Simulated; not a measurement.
# Geometry relaxation of ThGa$_{2}$

ThGa$_{2}$ (I4₁/amd, 6 atoms in the cell), computed with DFT PBEsol, scalar-relativistic, plane waves, PAW, no spin polarisation.

The structure derives from an entry of the Crystallography Open Database. It belongs to a series of runs on one base structure; here: volume 22.691 Å³/atom. Figures and captions count atoms from 1; the log counts them from 0 in places.

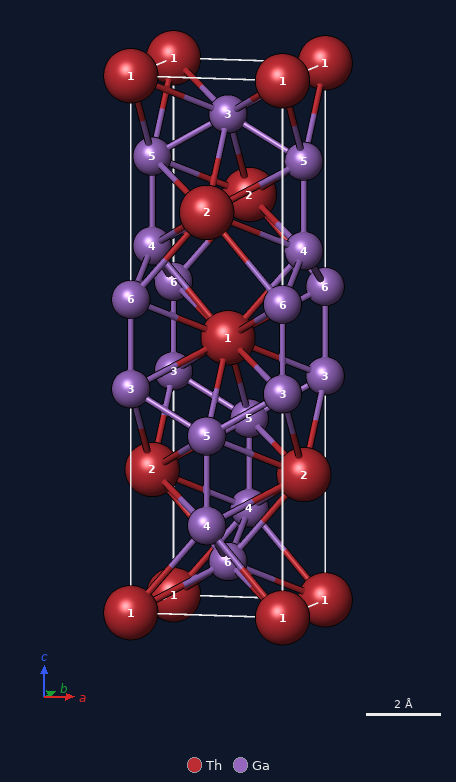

Figure 1. The starting structure (ball-and-stick view of the cell 2 times as large as that of the calculation, set on its symmetry axes, seen slightly off an axis; atoms are numbered from 1 in the order of the input).

**Summary**

| quantity | value |
| --- | --- |
| outcome | converged |
| space group (tolerance 0.01 Å) | I4₁/amd (141) |
| electrons treated | 76 |
| free energy | −41088.9519 eV |
| Fermi energy | 12.723 eV |
| gap on the k-point mesh | none (metallic) |
| pressure | −4.75 GPa |
| final volume | 136.14 Å³ |
| largest force (length of the vector) at the end | 0.008 eV/Å |
| final cell | a = 7.974 Å, b = 7.974 Å, c = 7.974 Å, α = 148.74°, β = 148.74°, γ = 44.80° |
| hardware | 8 threads of Arm Neoverse V2, 24 GiB of memory available, shared host |
| wall time | 3.5 s (CPU time 25 s) |
| peak memory | 0.73 GiB |

Spin–orbit coupling is left out, which matters for Th.

**The input**
```yaml
crystal:
  lattice:
    - [-2.1485868772, 2.1485868772, 7.3728052023]
    - [2.1485868772, -2.1485868772, 7.3728052023]
    - [2.1485868772, 2.1485868772, -7.3728052023]
  atoms:
    - { symbol: Th, position: [0.0, 0.0, 0.0] }
    - { symbol: Th, position: [0.75, 0.25, 0.5] }
    - { symbol: Ga, position: [0.4166990954, 0.4166990954, 0.0] }
    - { symbol: Ga, position: [0.1666990954, 0.6666990954, 0.5] }
    - { symbol: Ga, position: [0.3333009046, 0.8333009046, 0.5] }
    - { symbol: Ga, position: [0.5833009046, 0.5833009046, 0.0] }
basis:
  ecutwfc: 420
  ecutrho_ratio: 4
kpoints:
  mp_grid: { grid: [6, 6, 6] }
hamiltonian:
  xc: pbesol
scf:
  occupations: { method: gaussian, width: 0.05 }
output:
  forces: true
  stress: true
  eigenvalues: true
relax:
  f_tol: 0.04
  max_steps: 40
  cell: { stress_tol: 0.4, fix: [volume] }
```

Launched with:
```bash
dft run input.yaml --threads 8 --pin off --max-ram 12288MiB --backend cpu --events-out ev --progress --plain --runs-dir out
```

**The program's output**
```
basis.fft_grid_basis auto: the FFT boxes are laid along the combinations [[1, 0, 1], [0, 1, 1], [0, 0, 1]] of the cell's own vectors, 4.297, 4.297 and 7.974 Å long. The dense box has 30×30×54 points. Along the cell's own vectors, as sized, it would have 54×54×54, 3.24 times as many. Of the 16 symmetry operations that the crystal satisfies within crystal.symmetry.tolerance (time reversal apart; of a slab, those that keep its plane) the dense box along the cell's own vectors carries 16, and the one as laid loses 12 of those. basis.fft_grid_basis: typed keeps the cell's own vectors: state it where this run's energies or levels are differenced outside the engine with another run's, or held beside a run that keeps those vectors.
Engine: dft, aarch64-unknown-linux-gnu
Pseudopotentials: kind: paw
Pseudopotential: Th, paw, valence charge 12, recommended cutoff 420 eV (normal), Th.paw
Pseudopotential: Ga, paw, valence charge 13, recommended cutoff 420 eV (normal), Ga.paw
Functional definition: PBEsol
  exchange = pbesol_x
  correlation = pbesol_c
Crystal: 6 atoms, lattice volume = 136.144 Å³
Basis set: ecut = 420 eV, 2673 PW (Γ), FFT grids on a1+a3, a2+a3, a3, exchange–correlation on 60×60×108 points (8 copies of the dense FFT grid, shifted against one another)
Bands: 46, of which v1, the nominal top of the filled ones, is band 38 counted from 1 (37 counted from 0)
Symmetry: 16 space group operations
Space group: I41/amd (ITA 141), of the structure as read, at distance tolerance 5.1e-5 Å
k-points: 30 of 216
Non-local potential: Th, projectors of the file, l = 0: 3, l = 1: 2, l = 2: 2, l = 3: 3
Non-local potential: Ga, projectors of the file, l = 0: 2, l = 1: 2, l = 2: 3, l = 3: 1
PAW form: soft (Blöchl's): semilocal exchange-correlation on the pseudo side does not see the compensation charge
PAW frozen core: Th, regenerated for the run's functional, and the local potential with it (the file was generated under x = pbe(κ = 0.804, μ = 0.2195149727645171), c = pbe(β = 0.06672455060314922))
PAW frozen core: Ga, regenerated for the run's functional, and the local potential with it (the file was generated under x = pbe(κ = 0.804, μ = 0.2195149727645171), c = pbe(β = 0.06672455060314922))
PAW one-centre angular grid: Th, 590 points (default); XC on 64 Gauss nodes
PAW one-centre angular grid: Ga, 590 points (default); XC on 64 Gauss nodes
Initial density: superposition of atomic densities (neutral atoms: chi_scale 0, normalization atom), corrected by the library's trained network
Initial wavefunctions: pseudopotential atomic-orbital guess
Functional: x = pbesol(κ = 0.804, μ = 0.12345679012345678), c = pbesol(β = 0.046)
SCF iter   1: F=—  HF=-41088.954469 eV  |F-HF|=—  |Δ(HF+E_count)|=         —  Δρ=3.19e-3  dr2=9.18e-3  ethr=1.77e-3  ⟨swp⟩=5.3  Hψ=5658  notcnv=0
preconditioner: auto → Kerker (q_TF=auto, 2.476 Å⁻¹)  [metal: Δε(μ)=0.026 eV  Ē_g=13.330 eV  σ=0.050 eV  W_gap=0.28  n_scr=32 (ndim 8)  ℏωp=27.0 eV  f_vac=0.000  D(μ)=1.71/eV (n_scr^D=2)]
SCF iter   2: F=—  HF=-41088.952313 eV  |F-HF|=—  |Δ(HF+E_count)|=   2.16e-3  Δρ=1.52e-3  dr2=2.48e-3  ethr=1.21e-5  ⟨swp⟩=2.0  Hψ=2854  notcnv=0  defer=18
SCF iter   3: F=—  HF=-41088.952052 eV  |F-HF|=—  |Δ(HF+E_count)|=   2.61e-4  Δρ=9.28e-4  dr2=1.05e-3  ethr=3.26e-6  ⟨swp⟩=2.4  Hψ=2252  notcnv=0  defer=18
SCF iter   4: F=—  HF=-41088.951873 eV  |F-HF|=—  |Δ(HF+E_count)|=   1.80e-4  Δρ=1.57e-4  dr2=5.54e-5  ethr=1.38e-6  ⟨swp⟩=2.0  Hψ=2319  notcnv=0  defer=18
SCF iter   5: F=—  HF=-41088.951870 eV  |F-HF|=—  |Δ(HF+E_count)|=   2.68e-6  Δρ=2.49e-5  dr2=1.07e-6  ethr=7.28e-8  ⟨swp⟩=2.1  Hψ=1642  notcnv=0  defer=18
SCF iter   6: F=—  HF=-41088.951870 eV  |F-HF|=—  |Δ(HF+E_count)|=   2.54e-7  Δρ=9.36e-6  dr2=1.29e-7  ethr=1.41e-9  ⟨swp⟩=2.0  Hψ=2430  notcnv=0  defer=18
SCF iter   7: F=-41088.951870 eV  HF=-41088.951870 eV  |F-HF|=2.84e-9  |Δ(HF+E_count)|=   7.01e-9  Δρ=1.67e-6  dr2=5.39e-9  ethr=1.32e-10  ⟨swp⟩=10.7  Hψ=6270  notcnv=0
SCF 1 converged in 7 iterations: F = -41088.951870 eV  dr2 = 5.39e-9
  greatest PAW one-centre occupation: 0.994 electrons in one spin orbital (limit 2), on the Ga atom at site 4 (counted from 0), in its partial waves of l = 2
relax step   1: F+E_penalty+E_count = -41088.95187027 eV  Δ(F+E_penalty+E_count) = +0.000e0 eV  max|allowed force component| = 7.521e-3 eV/Å  Δτ_max = 0.0000 Å  P = -4.746 GPa  Ω = 136.144 Å³  fix = [volume]  reactions: volume -4.746 GPa  (7 SCF iters, dr2 threshold 1.00e-7 eV, accepted)
Initial density: handed on by an earlier stage of this run
Initial wavefunctions: pseudopotential atomic-orbital guess (no wavefunctions were taken with the density)
iter 1 solved again at ethr=6.11e-8 eV; its pass at ethr=3.10e-3 eV (dr2=4.65e-5 eV) is discarded
SCF iter   1: F=—  HF=-41088.951871 eV  |F-HF|=—  |Δ(HF+E_count)|=         —  Δρ=1.61e-6  dr2=5.04e-9  ethr=6.11e-8  ⟨swp⟩=4.2  Hψ=9783  notcnv=0
eigensolver tolerance schedule: the retry pair's looser diagonalisation over-reported the residual by 9223.86 of it (diagonalisation noise at 0.22 of the residual, at the tolerance the schedule requests for it); recorded, not acted on — ethr = c·dr2/N_el stays at c = 1.0e-1
preconditioner: auto → Kerker (q_TF=auto, 2.476 Å⁻¹)  [metal: Δε(μ)=0.025 eV  Ē_g=13.361 eV  σ=0.050 eV  W_gap=0.27  n_scr=32 (ndim 8)  ℏωp=27.0 eV  f_vac=0.000  D(μ)=1.83/eV (n_scr^D=10)]
SCF iter   2: F=—  HF=-41088.951870 eV  |F-HF|=—  |Δ(HF+E_count)|=   7.04e-7  Δρ=1.31e-6  dr2=2.59e-9  ethr=5.05e-12  ⟨swp⟩=6.8  Hψ=7673  notcnv=0
SCF iter   3: F=-41088.951870 eV  HF=-41088.951870 eV  |F-HF|=4.80e-10  |Δ(HF+E_count)|=  1.82e-10  Δρ=5.94e-7  dr2=6.85e-10  ethr=3.40e-12  ⟨swp⟩=2.3  Hψ=4895  notcnv=0
SCF 2 converged in 3 iterations: F = -41088.951870 eV  dr2 = 6.85e-10
relax step   2: F+E_penalty+E_count = -41088.95187027 eV  Δ(F+E_penalty+E_count) = -7.058e-10 eV  max|allowed force component| = 7.522e-3 eV/Å  Δτ_max = 0.0000 Å  P = -4.746 GPa  Ω = 136.144 Å³  fix = [volume]  reactions: volume -4.746 GPa  stress off target by 3.68e-1 GPa on what of the cell is left free  SCF on the basis re-selected at this cell (its energy is not comparable with the rows above)  (3 SCF iters)
```

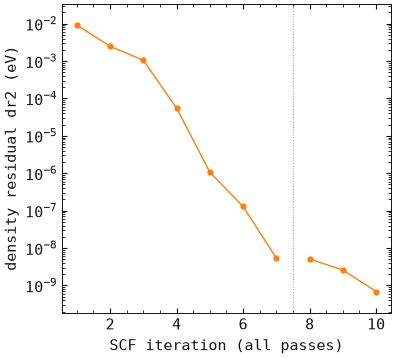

Figure 2. Convergence of the self-consistent field: density residual dr2 against the SCF iteration. The dotted lines part the SCF passes of the relaxation: geometry steps, rejected trials and re-solves on a re-selected basis. The passes take 7 and 3 iterations.

```
basis re-selected at this cell: Δ(F+E_penalty+E_count) = -7.058e-10 eV, ΔP = -0.000 GPa vs the last step (what re-selecting the basis moved, of the pressure what is left beyond the Pulay correction that the steps carried, after the strain that the cell walked since its last selection, with what the two solves' SCF thresholds leave and, on support functions, any second-order correction that the steps lacked; it is no measure of the basis error at this ecutwfc). This SCF's stress stands 3.68e-1 GPa from its target on what of the cell is left free (relax.cell.stress_tol is 4.00e-1 GPa) and its largest allowed force component is 7.52e-3 eV/Å (relax.f_tol is 4.00e-2 eV/Å): within both
SCF converged after 3 iterations
Free energy (F): -41088.951870 eV
Harris-Foulkes:  -41088.951870 eV  (|F-HF|=4.80e-10)
Internal energy: -41088.949582 eV  (E = F + TS)
E sigma→0 (E₀):  -41088.950726 eV
Entropy (-TS):   -0.002288 eV (-0.381 meV/atom)
Fermi energy:    12.723016 eV
--- Per-component energies (eV) ---
  E_band       = -67.424218
  E_kinetic    = 910.670934
  E_local      = -8547.551197  (includes V_loc(G=0)·N_el)
  E_nonlocal   = 2010.061377
  E_hartree    = 3937.226897
  E_xc         = -1049.304312
  E_vxc        = -592.108925  (∫ρ·V_xc dr)
  E_paw        = -31534.654954  (= ΣΔE_a)
  E_vpaw       = -1722.949269  (= ΣTr[D̂ρ^β])
  E_aug_tail   = -0.000391  (compensation charges beyond the density's cutoff)
  E_ewald      = -6819.124505
  E_core_change = 3.726569  (= ΣΔE_core)
  E_smearing   = -0.002288  (= −TS)
  E_closure    = -0.000000  (closes the sum)
  Σ components = -41088.951870   (vs F -41088.951870, Δ=0.00e0)
--- Forces (eV/Å), atoms counted from 1 ---
  atom   1  Th     0.00000000    -0.00000000     0.00000000
  atom   2  Th    -0.00000000    -0.00000000     0.00000000
  atom   3  Ga     0.00000000     0.00000000    -0.00752245
  atom   4  Ga    -0.00000000     0.00000000    -0.00752245
  atom   5  Ga     0.00000000     0.00000000     0.00752245
  atom   6  Ga     0.00000000    -0.00000000     0.00752245
  max |Σ_I F_I| component: 6.94e-18 eV/Å
--- Stress (GPa, compression-positive) ---
       -4.930201       0.000000       0.000000
        0.000000      -4.930201      -0.000000
        0.000000      -0.000000      -4.378150
  P = ⅓ Tr σ = -4.7462 GPa (-47.462 kbar)
--- Band table (eV; the first three rows and the last of 30) ---
  k-point 0: bands = ["-27.2891", "-27.2738", "-5.3745", "-5.0317", "-5.0317", "-5.0044", "-5.0044", "-4.9233", "-2.3138", "-2.2165", "-2.2165", "-2.1526", "-2.1524", "-2.1113", "-2.1057", "-2.0675", "-2.0361", "-2.0361", "-1.9345", "-1.8760", "-1.8760", "-1.8287", "-1.7995", "-1.7945", "-1.7892", "-1.7770", "-1.7770", "-1.7067", "2.8518", "5.7235", "5.9256", "11.0061", "11.1084", "11.1084", "11.2834", "11.6444", "11.6444", "11.9781", "12.7778", "13.1263", "13.3815", "13.8369", "13.8369", "14.0647", "14.0647", "14.3489"]
  k-point 1: bands = ["-27.2844", "-27.2713", "-5.3212", "-5.1118", "-5.1073", "-5.1045", "-5.0680", "-4.9207", "-2.3349", "-2.2399", "-2.1924", "-2.1783", "-2.1751", "-2.1399", "-2.0721", "-2.0607", "-2.0227", "-2.0211", "-1.9051", "-1.8957", "-1.8528", "-1.8276", "-1.8171", "-1.7851", "-1.7822", "-1.7816", "-1.7600", "-1.6835", "3.4376", "5.7115", "6.3516", "9.5252", "9.8189", "10.2682", "11.4972", "11.7788", "12.4627", "12.6048", "12.7037", "13.0147", "13.0938", "13.6194", "14.1092", "14.2254", "14.3117", "14.3194"]
  k-point 2: bands = ["-27.2745", "-27.2671", "-5.2681", "-5.2467", "-5.2461", "-5.2210", "-5.1319", "-4.9608", "-2.3369", "-2.2650", "-2.2564", "-2.2268", "-2.1602", "-2.1357", "-2.0562", "-2.0226", "-2.0105", "-1.9992", "-1.8866", "-1.8777", "-1.8585", "-1.8366", "-1.8109", "-1.7961", "-1.7545", "-1.7462", "-1.7284", "-1.6642", "4.4603", "5.8191", "6.0532", "8.6958", "9.4762", "9.6689", "10.6585", "11.4524", "11.8792", "11.9252", "13.2194", "13.5807", "13.7725", "14.2252", "14.2597", "14.4326", "14.4587", "14.5029"]
  k-point 29: bands = ["-27.2815", "-27.2815", "-5.1589", "-5.1589", "-5.0498", "-5.0498", "-4.9864", "-4.9864", "-2.2503", "-2.2503", "-2.2266", "-2.2266", "-2.1336", "-2.1336", "-2.0878", "-2.0878", "-1.9587", "-1.9587", "-1.9468", "-1.9468", "-1.8376", "-1.8376", "-1.8104", "-1.8104", "-1.7732", "-1.7732", "-1.7587", "-1.7587", "3.7210", "3.7210", "8.6368", "8.6368", "11.0980", "11.0980", "11.1960", "11.1960", "11.6325", "11.6325", "13.5857", "13.5857", "13.6722", "13.6722", "14.2737", "14.2737", "14.3774", "14.3774"]
--- Relaxed structure (1 steps of the walk, 1 accepted, 1 SCFs on fresh bases) ---
  F+E_penalty+E_count = -41088.95187027 eV   max|allowed force component| = 7.522e-3 eV/Å   (the final SCF, on the basis selected at the relaxed cell)
  cell:  # Å, volume = 136.1440 Å³
    - [-2.1485868772, 2.1485868772, 7.3728052023]
    - [2.1485868772, -2.1485868772, 7.3728052023]
    - [2.1485868772, 2.1485868772, -7.3728052023]
  atoms:
    - { symbol: Th, position: [0.0, 0.0, 0.0] }
    - { symbol: Th, position: [0.7500000000000001, 0.24999999999999992, 0.5000000000000001] }
    - { symbol: Ga, position: [0.4166990954, 0.4166990954, 0.0] }
    - { symbol: Ga, position: [0.16669909539999994, 0.6666990954, 0.5000000000000001] }
    - { symbol: Ga, position: [0.33330090460000006, 0.8333009046, 0.49999999999999994] }
    - { symbol: Ga, position: [0.5833009046, 0.5833009046, 0.0] }
```

**Trajectory as extended XYZ (Å, eV, eV/Å), 2 frames, from step=1 to step=2**
```
6
Lattice="-2.1486 2.1486 7.3728 2.1486 -2.1486 7.3728 2.1486 2.1486 -7.3728" Properties=species:S:1:pos:R:3:forces:R:3 step=1 energy=-41088.95187 pressure_GPa=-4.75
Th    0.0000    0.0000    0.0000    0.0000   0.0000   0.0000
Th    0.0000    2.1486    3.6864    0.0000   0.0000   0.0000
Ga    0.0000    0.0000    6.1445    0.0000   0.0000  -0.0075
Ga    2.1486    0.0000    2.4581    0.0000   0.0000  -0.0075
Ga    2.1486    0.0000    4.9147    0.0000   0.0000   0.0075
Ga    0.0000    0.0000    8.6011    0.0000   0.0000   0.0075
6
Lattice="-2.1486 2.1486 7.3728 2.1486 -2.1486 7.3728 2.1486 2.1486 -7.3728" Properties=species:S:1:pos:R:3:forces:R:3 step=2 energy=-41088.95187 pressure_GPa=-4.75
Th    0.0000    0.0000    0.0000    0.0000   0.0000   0.0000
Th    0.0000    2.1486    3.6864    0.0000   0.0000   0.0000
Ga    0.0000    0.0000    6.1445    0.0000   0.0000  -0.0075
Ga    2.1486    0.0000    2.4581    0.0000   0.0000  -0.0075
Ga    2.1486    0.0000    4.9147    0.0000   0.0000   0.0075
Ga    0.0000    0.0000    8.6011    0.0000   0.0000   0.0075
```

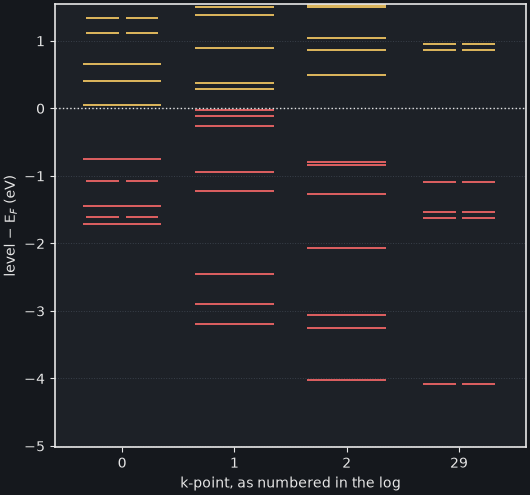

Figure 3. Kohn–Sham levels near the Fermi level (dotted) at the few k-points that the log prints; levels within 0.02 eV of each other stand side by side. The system is metallic on the full mesh.
